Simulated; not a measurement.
# AlAs (singlet): RKS PBE0, RPA-PBE over a scan of the distance Al1–As2, cc-pVDZ

How well do these functionals follow the top wave-function level for AlAs (singlet) over a scan of the distance Al1–As2?

Computed with an electronic-structure code, Gaussian basis. Level: cc-pVDZ, all electrons in the functionals, frozen cores in the correlation of double hybrids and RPA.

To be run: RKS PBE0, RPA-PBE, at 1.738 Å; 1.948 Å; 2.162 Å; 2.433 Å; 2.701 Å; 3.037 Å; 3.418 Å; 4.045 Å; 4.714 Å; 5.743 Å; 7.381 Å.

30 further runs of the same task are left out: 6 for a known fault of the program, 20 that didn't finish, 4 set aside as unsound or not needed.

## 1. The system

The geometry derives from a PBE0/def2-TZVP stationary point (not a proven minimum). One bond is set to the value named and the two fragments are kept rigid. No spin-orbit coupling is included. The filled d shell of As may be among the frozen orbitals whatever the setting's name suggests; the logs give the count.

2 atoms, charge 0, spin multiplicity 1.

Atoms are counted from 1 here; the program's logs count them from 0.

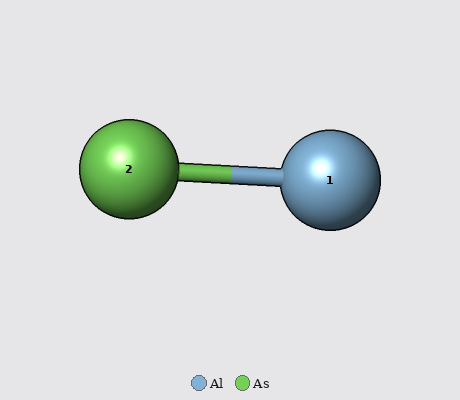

The structure; aluminium light blue, arsenic green; atoms are numbered from 1 in the order of the file.

No dispersion term is added.

The geometry shown and the zero of energy belong to the point 2.162 Å. The yardstick, RCCSDTQ, and other wave-function levels (R restricted, U unrestricted, valence and pair active spaces) come from earlier runs.

## 2. RKS PBE0, 1.738 Å

Contents of in.yaml:

```yaml
crystal:
  periodic: [false, false, false]
  atoms:
    - {symbol: Al, position_ang: [0.000000, 0.000000, 0.000000]}
    - {symbol: As, position_ang: [0.000000, 0.000000, 1.738000]}
basis:
  gaussian: {orbitals: cc-pVDZ}
hamiltonian: {xc: {name: PBE0}}
```

Command:

```
$ dft run in.yaml --threads 1 --pin off --events-out ev --progress --plain --max-ram 2393MiB
```

Output:

```text
Functional definition: PBE0
  name "PBE0"
  cite "Adamo & Barone, J. Chem. Phys. 110, 6158 (1999) doi:10.1063/1.478522"
  cite "Perdew, Burke & Ernzerhof, Phys. Rev. Lett. 77, 3865 (1996) doi:10.1103/PhysRevLett.77.3865"
  parent pbe
  parameter a = 0.25
  parameter kappa = 0.804
  parameter beta = 0.06672455060314922
  exchange = (1 - a)*pbe_x(kappa = kappa, mu = beta*pi^2/3) + a*exact_x
  correlation = pbe_c(beta = beta)
511 factors; integrals over basis functions are off by at most 9.2e-4 eV
mean field evaluation 1: about -67418.5245 eV, gradient 2.4e1 eV
mean field evaluation 2: about -67401.6032 eV, gradient 6.5e1 eV
mean field evaluation 4: about -67421.3321 eV, gradient 3.5e0 eV
mean field evaluation 8: about -67421.3859 eV, gradient 1.2e-2 eV
mean field -67421.38586872 eV, -2477.6902308188 hartree, gradient 3.3e-6 eV, S^2 0.000000; 0 other end points of the search recorded, 0 dependent functions left out
reference -67421.38588694 eV, -2477.6902314884 hartree; 23, 23 occupied and 22, 22 virtual orbitals, 511 factors
Total energy: -67421.38588694 eV, -2477.6902314884 hartree
```

Wall time 1.2 s (1 thread of Arm Neoverse V1, shared host).

## 3. RKS PBE0, 1.948 Å

Contents of in.yaml:

```yaml
crystal:
  periodic: [false, false, false]
  atoms:
    - {symbol: Al, position_ang: [0.000000, 0.000000, 0.000000]}
    - {symbol: As, position_ang: [0.000000, 0.000000, 1.948000]}
basis:
  gaussian: {orbitals: cc-pVDZ}
hamiltonian: {xc: {name: PBE0}}
```

Launched as before.

Output:

```text
Functional definition: PBE0
  name "PBE0"
  cite "Adamo & Barone, J. Chem. Phys. 110, 6158 (1999) doi:10.1063/1.478522"
  cite "Perdew, Burke & Ernzerhof, Phys. Rev. Lett. 77, 3865 (1996) doi:10.1103/PhysRevLett.77.3865"
  parent pbe
  parameter a = 0.25
  parameter kappa = 0.804
  parameter beta = 0.06672455060314922
  exchange = (1 - a)*pbe_x(kappa = kappa, mu = beta*pi^2/3) + a*exact_x
  correlation = pbe_c(beta = beta)
511 factors; integrals over basis functions are off by at most 9.3e-4 eV
mean field evaluation 1: about -67420.6353 eV, gradient 2.4e1 eV
mean field evaluation 2: about -67395.1490 eV, gradient 7.5e1 eV
mean field evaluation 4: about -67423.6771 eV, gradient 3.8e0 eV
mean field evaluation 8: about -67423.7440 eV, gradient 3.5e-2 eV
mean field evaluation 16: about -67423.5094 eV, gradient 3.2e0 eV
mean field -67423.74398129 eV, -2477.7768898574 hartree, gradient 4.3e-5 eV, S^2 0.000000; 1 other end points of the search recorded, 0 dependent functions left out
reference -67423.74400010 eV, -2477.7768905486 hartree; 23, 23 occupied and 22, 22 virtual orbitals, 511 factors
Total energy: -67423.74400010 eV, -2477.7768905486 hartree
```

Run time: 1.2 s. Hardware: 1 thread of Arm Neoverse V1, shared host.

## 4. RKS PBE0, 2.162 Å

Contents of in.yaml:

```yaml
crystal:
  periodic: [false, false, false]
  atoms:
    - {symbol: Al, position_ang: [0.000000, 0.000000, 0.000000]}
    - {symbol: As, position_ang: [0.000000, 0.000000, 2.162000]}
basis:
  gaussian: {orbitals: cc-pVDZ}
hamiltonian: {xc: {name: PBE0}}
```

The command is unchanged.

Output, shortened:

```text
Functional definition: PBE0
  name "PBE0"
  cite "Adamo & Barone, J. Chem. Phys. 110, 6158 (1999) doi:10.1063/1.478522"
  cite "Perdew, Burke & Ernzerhof, Phys. Rev. Lett. 77, 3865 (1996) doi:10.1103/PhysRevLett.77.3865"
  parent pbe
[...]
511 factors; integrals over basis functions are off by at most 7.7e-4 eV
[...]
mean field -67424.33113764 eV, -2477.7984674552 hartree, gradient 2.7e-6 eV, S^2 0.000000; 5 other end points of the search recorded, 0 dependent functions left out
reference -67424.33115693 eV, -2477.7984681640 hartree; 23, 23 occupied and 22, 22 virtual orbitals, 511 factors
Total energy: -67424.33115693 eV, -2477.7984681640 hartree
```

Wall time 2.6 s (1 thread of Arm Neoverse V1, shared host).

## 5. RKS PBE0, 2.433 Å

Contents of in.yaml:

```yaml
crystal:
  periodic: [false, false, false]
  atoms:
    - {symbol: Al, position_ang: [0.000000, 0.000000, 0.000000]}
    - {symbol: As, position_ang: [0.000000, 0.000000, 2.433000]}
basis:
  gaussian: {orbitals: cc-pVDZ}
hamiltonian: {xc: {name: PBE0}}
```

Same command.

Output, shortened:

```text
Functional definition: PBE0
  name "PBE0"
  cite "Adamo & Barone, J. Chem. Phys. 110, 6158 (1999) doi:10.1063/1.478522"
  cite "Perdew, Burke & Ernzerhof, Phys. Rev. Lett. 77, 3865 (1996) doi:10.1103/PhysRevLett.77.3865"
  parent pbe
[...]
511 factors; integrals over basis functions are off by at most 6.4e-4 eV
[...]
mean field -67424.16114483 eV, -2477.7922203345 hartree, gradient 2.1e-5 eV, S^2 0.000000; 9 other end points of the search recorded, 0 dependent functions left out
reference -67424.16116408 eV, -2477.7922210422 hartree; 23, 23 occupied and 22, 22 virtual orbitals, 511 factors
Total energy: -67424.16116408 eV, -2477.7922210422 hartree
```

Wall time 4.5 s (1 thread of Arm Neoverse V1, shared host).

From 2.162 Å: +16.4 kJ/mol.

## 6. RKS PBE0, 2.701 Å

Contents of in.yaml:

```yaml
crystal:
  periodic: [false, false, false]
  atoms:
    - {symbol: Al, position_ang: [0.000000, 0.000000, 0.000000]}
    - {symbol: As, position_ang: [0.000000, 0.000000, 2.701000]}
basis:
  gaussian: {orbitals: cc-pVDZ}
hamiltonian: {xc: {name: PBE0}}
```

Launched as before.

Output, shortened:

```text
Functional definition: PBE0
  name "PBE0"
  cite "Adamo & Barone, J. Chem. Phys. 110, 6158 (1999) doi:10.1063/1.478522"
  cite "Perdew, Burke & Ernzerhof, Phys. Rev. Lett. 77, 3865 (1996) doi:10.1103/PhysRevLett.77.3865"
  parent pbe
[...]
511 factors; integrals over basis functions are off by at most 8.9e-4 eV
[...]
mean field -67423.95902621 eV, -2477.7847926125 hartree, gradient 8.8e-6 eV, S^2 0.000000; 7 other end points of the search recorded, 0 dependent functions left out
reference -67423.95904586 eV, -2477.7847933346 hartree; 23, 23 occupied and 22, 22 virtual orbitals, 511 factors
Total energy: -67423.95904586 eV, -2477.7847933346 hartree
```

It took 4.8 s on 1 thread of Arm Neoverse V1, shared host.

From 2.162 Å: +35.9 kJ/mol.

## 7. RKS PBE0, 3.037 Å

Contents of in.yaml:

```yaml
crystal:
  periodic: [false, false, false]
  atoms:
    - {symbol: Al, position_ang: [0.000000, 0.000000, 0.000000]}
    - {symbol: As, position_ang: [0.000000, 0.000000, 3.037000]}
basis:
  gaussian: {orbitals: cc-pVDZ}
hamiltonian: {xc: {name: PBE0}}
```

Launched as before.

Output:

```text
Functional definition: PBE0
  name "PBE0"
  cite "Adamo & Barone, J. Chem. Phys. 110, 6158 (1999) doi:10.1063/1.478522"
  cite "Perdew, Burke & Ernzerhof, Phys. Rev. Lett. 77, 3865 (1996) doi:10.1103/PhysRevLett.77.3865"
  parent pbe
  parameter a = 0.25
  parameter kappa = 0.804
  parameter beta = 0.06672455060314922
  exchange = (1 - a)*pbe_x(kappa = kappa, mu = beta*pi^2/3) + a*exact_x
  correlation = pbe_c(beta = beta)
511 factors; integrals over basis functions are off by at most 8.8e-4 eV
mean field evaluation 1: about -67422.8262 eV, gradient 9.8e0 eV
mean field evaluation 2: about -67417.2471 eV, gradient 3.3e1 eV
mean field evaluation 4: about -67423.5263 eV, gradient 4.0e-1 eV
mean field evaluation 8: about -67423.5273 eV, gradient 5.9e-3 eV
mean field evaluation 16: about -67423.5282 eV, gradient 5.3e-2 eV
mean field -67423.52730702 eV, -2477.7689272246 hartree, gradient 1.4e-5 eV, S^2 0.000000; 3 other end points of the search recorded, 0 dependent functions left out
reference -67423.52732724 eV, -2477.7689279680 hartree; 23, 23 occupied and 22, 22 virtual orbitals, 511 factors
Total energy: -67423.52732724 eV, -2477.7689279680 hartree
```

It took 1.5 s on 1 thread of Arm Neoverse V1, shared host.

From 2.162 Å: +77.6 kJ/mol.

## 8. RKS PBE0, 3.418 Å

Contents of in.yaml:

```yaml
crystal:
  periodic: [false, false, false]
  atoms:
    - {symbol: Al, position_ang: [0.000000, 0.000000, 0.000000]}
    - {symbol: As, position_ang: [0.000000, 0.000000, 3.418000]}
basis:
  gaussian: {orbitals: cc-pVDZ}
hamiltonian: {xc: {name: PBE0}}
```

Launched as before.

Output:

```text
Functional definition: PBE0
  name "PBE0"
  cite "Adamo & Barone, J. Chem. Phys. 110, 6158 (1999) doi:10.1063/1.478522"
  cite "Perdew, Burke & Ernzerhof, Phys. Rev. Lett. 77, 3865 (1996) doi:10.1103/PhysRevLett.77.3865"
  parent pbe
  parameter a = 0.25
  parameter kappa = 0.804
  parameter beta = 0.06672455060314922
  exchange = (1 - a)*pbe_x(kappa = kappa, mu = beta*pi^2/3) + a*exact_x
  correlation = pbe_c(beta = beta)
511 factors; integrals over basis functions are off by at most 6.3e-4 eV
mean field evaluation 1: about -67421.5935 eV, gradient 1.2e1 eV
mean field evaluation 2: about -67392.1502 eV, gradient 6.0e1 eV
mean field evaluation 4: about -67422.8880 eV, gradient 1.3e0 eV
mean field evaluation 8: about -67422.9017 eV, gradient 1.4e-2 eV
mean field evaluation 16: about -67422.8311 eV, gradient 4.0e0 eV
mean field -67422.90172079 eV, -2477.7459373548 hartree, gradient 5.0e-6 eV, S^2 0.000000; 2 other end points of the search recorded, 0 dependent functions left out
reference -67422.90174148 eV, -2477.7459381151 hartree; 23, 23 occupied and 22, 22 virtual orbitals, 511 factors
Total energy: -67422.90174148 eV, -2477.7459381151 hartree
```

It took 1.6 s on 1 thread of Arm Neoverse V1, shared host.

From 2.162 Å: +137.9 kJ/mol.

## 9. RKS PBE0, 4.045 Å

Contents of in.yaml:

```yaml
crystal:
  periodic: [false, false, false]
  atoms:
    - {symbol: Al, position_ang: [0.000000, 0.000000, 0.000000]}
    - {symbol: As, position_ang: [0.000000, 0.000000, 4.045000]}
basis:
  gaussian: {orbitals: cc-pVDZ}
hamiltonian: {xc: {name: PBE0}}
```

Launched as before.

Output, shortened:

```text
Functional definition: PBE0
  name "PBE0"
  cite "Adamo & Barone, J. Chem. Phys. 110, 6158 (1999) doi:10.1063/1.478522"
  cite "Perdew, Burke & Ernzerhof, Phys. Rev. Lett. 77, 3865 (1996) doi:10.1103/PhysRevLett.77.3865"
  parent pbe
[...]
511 factors; integrals over basis functions are off by at most 3.0e-4 eV
[...]
mean field -67421.97910281 eV, -2477.7120317694 hartree, gradient 6.0e-6 eV, S^2 0.000000; 2 other end points of the search recorded, 0 dependent functions left out
reference -67421.97912437 eV, -2477.7120325619 hartree; 23, 23 occupied and 22, 22 virtual orbitals, 511 factors
Total energy: -67421.97912437 eV, -2477.7120325619 hartree
```

It took 1.7 s on 1 thread of Arm Neoverse V1, shared host.

From 2.162 Å: +226.9 kJ/mol.

## 10. RKS PBE0, 4.714 Å

Contents of in.yaml:

```yaml
crystal:
  periodic: [false, false, false]
  atoms:
    - {symbol: Al, position_ang: [0.000000, 0.000000, 0.000000]}
    - {symbol: As, position_ang: [0.000000, 0.000000, 4.714000]}
basis:
  gaussian: {orbitals: cc-pVDZ}
hamiltonian: {xc: {name: PBE0}}
```

Launched as before.

Output, shortened:

```text
Functional definition: PBE0
  name "PBE0"
  cite "Adamo & Barone, J. Chem. Phys. 110, 6158 (1999) doi:10.1063/1.478522"
  cite "Perdew, Burke & Ernzerhof, Phys. Rev. Lett. 77, 3865 (1996) doi:10.1103/PhysRevLett.77.3865"
  parent pbe
[...]
511 factors; integrals over basis functions are off by at most 2.2e-4 eV
[...]
mean field -67421.27889189 eV, -2477.6862994929 hartree, gradient 4.3e-6 eV, S^2 0.000000; 12 other end points of the search recorded, 0 dependent functions left out
reference -67421.27891499 eV, -2477.6863003418 hartree; 23, 23 occupied and 22, 22 virtual orbitals, 511 factors
Total energy: -67421.27891499 eV, -2477.6863003418 hartree
```

It took 5.5 s on 1 thread of Arm Neoverse V1, shared host.

From 2.162 Å: +294.5 kJ/mol.

## 11. RKS PBE0, 5.743 Å

Contents of in.yaml:

```yaml
crystal:
  periodic: [false, false, false]
  atoms:
    - {symbol: Al, position_ang: [0.000000, 0.000000, 0.000000]}
    - {symbol: As, position_ang: [0.000000, 0.000000, 5.743000]}
basis:
  gaussian: {orbitals: cc-pVDZ}
hamiltonian: {xc: {name: PBE0}}
```

The command is unchanged.

Output, shortened:

```text
Functional definition: PBE0
  name "PBE0"
  cite "Adamo & Barone, J. Chem. Phys. 110, 6158 (1999) doi:10.1063/1.478522"
  cite "Perdew, Burke & Ernzerhof, Phys. Rev. Lett. 77, 3865 (1996) doi:10.1103/PhysRevLett.77.3865"
  parent pbe
[...]
511 factors; integrals over basis functions are off by at most 2.5e-4 eV
[...]
mean field -67420.66855346 eV, -2477.6638699692 hartree, gradient 8.5e-6 eV, S^2 0.000000; 6 other end points of the search recorded, 0 dependent functions left out
reference -67420.66857758 eV, -2477.6638708555 hartree; 23, 23 occupied and 22, 22 virtual orbitals, 511 factors
Total energy: -67420.66857758 eV, -2477.6638708555 hartree
```

Run time: 4 s. Hardware: 1 thread of Arm Neoverse V1, shared host.

From 2.162 Å: +353.4 kJ/mol.

## 12. RKS PBE0, 7.381 Å

Contents of in.yaml:

```yaml
crystal:
  periodic: [false, false, false]
  atoms:
    - {symbol: Al, position_ang: [0.000000, 0.000000, 0.000000]}
    - {symbol: As, position_ang: [0.000000, 0.000000, 7.381000]}
basis:
  gaussian: {orbitals: cc-pVDZ}
hamiltonian: {xc: {name: PBE0}}
```

Same command.

Output, shortened:

```text
Functional definition: PBE0
  name "PBE0"
  cite "Adamo & Barone, J. Chem. Phys. 110, 6158 (1999) doi:10.1063/1.478522"
  cite "Perdew, Burke & Ernzerhof, Phys. Rev. Lett. 77, 3865 (1996) doi:10.1103/PhysRevLett.77.3865"
  parent pbe
[...]
511 factors; integrals over basis functions are off by at most 8.8e-5 eV
[...]
mean field -67420.29761063 eV, -2477.6502380714 hartree, gradient 1.2e-6 eV, S^2 0.000000; 6 other end points of the search recorded, 0 dependent functions left out
reference -67420.29763904 eV, -2477.6502391158 hartree; 23, 23 occupied and 22, 22 virtual orbitals, 511 factors
Total energy: -67420.29763904 eV, -2477.6502391158 hartree
```

It took 3.7 s on 1 thread of Arm Neoverse V1, shared host.

From 2.162 Å: +389.2 kJ/mol.

## 13. RPA-PBE, 1.738 Å

Contents of in.yaml:

```yaml
crystal:
  periodic: [false, false, false]
  atoms:
    - {symbol: Al, position_ang: [0.000000, 0.000000, 0.000000]}
    - {symbol: As, position_ang: [0.000000, 0.000000, 1.738000]}
basis:
  gaussian: {orbitals: cc-pVDZ}
magnetization: {spin_polarized: true, initial_magnetization: 0}
hamiltonian: {xc: {name: PBE}}
correlation: {method: rpa, electrons: outside_noble_gas}
```

Same command.

Output, shortened:

```text
Functional definition: PBE
  name "PBE"
  cite "Perdew, Burke & Ernzerhof, Phys. Rev. Lett. 77, 3865 (1996) doi:10.1103/PhysRevLett.77.3865"
  parent pbe
[...]
511 factors; integrals over basis functions are off by at most 9.2e-4 eV
[...]
mean field -67419.17206608 eV, -2477.6088750721 hartree, gradient 1.2e-6 eV, S^2 0.000000; 10 other end points of the search recorded, 0 dependent functions left out
19 core orbitals not correlated: weight in the atoms' cores, before any rotation towards them, 0.999 or more for the frozen orbitals, at most 0.001 for the correlated occupied ones
reference -67371.44916233 eV, -2475.8550907072 hartree; 4, 4 occupied and 22, 22 virtual orbitals, 511 factors
Total energy: -67378.71315630 eV, -2476.1220375619 hartree
```

It took 9 s on 1 thread of Arm Neoverse V1, shared host.

From the report: ⟨S²⟩ of the determinant 0.000 (pure singlet: 0.00).

## 14. RPA-PBE, 1.948 Å

Edit in.yaml of step 13 so:

```diff
@@ -4,3 +4,3 @@
     - {symbol: Al, position_ang: [0.000000, 0.000000, 0.000000]}
-    - {symbol: As, position_ang: [0.000000, 0.000000, 1.738000]}
+    - {symbol: As, position_ang: [0.000000, 0.000000, 1.948000]}
 basis:
```

Same command.

Output, shortened:

```text
Functional definition: PBE
  name "PBE"
  cite "Perdew, Burke & Ernzerhof, Phys. Rev. Lett. 77, 3865 (1996) doi:10.1103/PhysRevLett.77.3865"
  parent pbe
[...]
511 factors; integrals over basis functions are off by at most 9.3e-4 eV
[...]
mean field -67421.67282413 eV, -2477.7007762356 hartree, gradient 1.8e-6 eV, S^2 0.537429; 18 other end points of the search recorded, 0 dependent functions left out
19 core orbitals not correlated: weight in the atoms' cores, before any rotation towards them, 0.999 or more for the frozen orbitals, at most 0.000 for the correlated occupied ones
reference -67374.24155539 eV, -2475.9577092595 hartree; 4, 4 occupied and 22, 22 virtual orbitals, 511 factors
Total energy: -67381.39964563 eV, -2476.2207642238 hartree
```

It took 14 s on 1 thread of Arm Neoverse V1, shared host.

From the report: ⟨S²⟩ of the determinant 0.537 (pure singlet: 0.00). The determinant is far from a pure spin state, so its energy mixes those of several spin states (harmless only where they are near-degenerate, as at dissociation).

## 15. RPA-PBE, 2.162 Å

Edit in.yaml of step 14 so:

```diff
@@ -4,3 +4,3 @@
     - {symbol: Al, position_ang: [0.000000, 0.000000, 0.000000]}
-    - {symbol: As, position_ang: [0.000000, 0.000000, 1.948000]}
+    - {symbol: As, position_ang: [0.000000, 0.000000, 2.162000]}
 basis:
```

Launched as before.

Output, shortened:

```text
Functional definition: PBE
  name "PBE"
  cite "Perdew, Burke & Ernzerhof, Phys. Rev. Lett. 77, 3865 (1996) doi:10.1103/PhysRevLett.77.3865"
  parent pbe
[...]
511 factors; integrals over basis functions are off by at most 7.7e-4 eV
[...]
mean field -67422.61022672 eV, -2477.7352251455 hartree, gradient 1.1e-6 eV, S^2 1.010759; 20 other end points of the search recorded, 0 dependent functions left out
19 core orbitals not correlated: weight in the atoms' cores, before any rotation towards them, 1.000 or more for the frozen orbitals, at most 0.000 for the correlated occupied ones
reference -67375.95837587 eV, -2476.0208012484 hartree; 4, 4 occupied and 22, 22 virtual orbitals, 511 factors
Total energy: -67382.49585098 eV, -2476.2610490273 hartree
```

It took 24 s on 1 thread of Arm Neoverse V1, shared host.

From the report: ⟨S²⟩ of the determinant 1.011 (pure singlet: 0.00). The determinant is far from a pure spin state, so its energy mixes those of several spin states (harmless only where they are near-degenerate, as at dissociation).

## 16. RPA-PBE, 2.433 Å

Edit in.yaml of step 15 so:

```diff
@@ -4,3 +4,3 @@
     - {symbol: Al, position_ang: [0.000000, 0.000000, 0.000000]}
-    - {symbol: As, position_ang: [0.000000, 0.000000, 2.162000]}
+    - {symbol: As, position_ang: [0.000000, 0.000000, 2.433000]}
 basis:
```

Same command.

Output, shortened:

```text
Functional definition: PBE
  name "PBE"
  cite "Perdew, Burke & Ernzerhof, Phys. Rev. Lett. 77, 3865 (1996) doi:10.1103/PhysRevLett.77.3865"
  parent pbe
[...]
511 factors; integrals over basis functions are off by at most 6.4e-4 eV
[...]
mean field -67422.73644353 eV, -2477.7398635276 hartree, gradient 9.3e-7 eV, S^2 1.014177; 23 other end points of the search recorded, 0 dependent functions left out
19 core orbitals not correlated: weight in the atoms' cores, before any rotation towards them, 1.000 or more for the frozen orbitals, at most 0.000 for the correlated occupied ones
reference -67376.01491302 eV, -2476.0228789502 hartree; 4, 4 occupied and 22, 22 virtual orbitals, 511 factors
Total energy: -67382.74096513 eV, -2476.2700568063 hartree
```

Run time: 24 s. Hardware: 1 thread of Arm Neoverse V1, shared host.

From the report: ⟨S²⟩ of the determinant 1.014 (pure singlet: 0.00). The determinant is far from a pure spin state, so its energy mixes those of several spin states (harmless only where they are near-degenerate, as at dissociation).

From 2.162 Å: -23.6 kJ/mol.

## 17. RPA-PBE, 2.701 Å

Edit in.yaml of step 16 so:

```diff
@@ -4,3 +4,3 @@
     - {symbol: Al, position_ang: [0.000000, 0.000000, 0.000000]}
-    - {symbol: As, position_ang: [0.000000, 0.000000, 2.433000]}
+    - {symbol: As, position_ang: [0.000000, 0.000000, 2.701000]}
 basis:
```

The command is unchanged.

Output, shortened:

```text
Functional definition: PBE
  name "PBE"
  cite "Perdew, Burke & Ernzerhof, Phys. Rev. Lett. 77, 3865 (1996) doi:10.1103/PhysRevLett.77.3865"
  parent pbe
[...]
511 factors; integrals over basis functions are off by at most 8.9e-4 eV
[...]
mean field -67422.54072725 eV, -2477.7326710868 hartree, gradient 1.7e-6 eV, S^2 1.003841; 14 other end points of the search recorded, 0 dependent functions left out
19 core orbitals not correlated: weight in the atoms' cores, before any rotation towards them, 1.000 or more for the frozen orbitals, at most 0.000 for the correlated occupied ones
reference -67376.27451774 eV, -2476.0324192478 hartree; 4, 4 occupied and 22, 22 virtual orbitals, 511 factors
Total energy: -67382.70902714 eV, -2476.2688831066 hartree
```

Wall time 18 s (1 thread of Arm Neoverse V1, shared host).

From the report: ⟨S²⟩ of the determinant 1.004 (pure singlet: 0.00). The determinant is far from a pure spin state, so its energy mixes those of several spin states (harmless only where they are near-degenerate, as at dissociation).

From 2.162 Å: -20.6 kJ/mol.

[end of part 1 of 2]
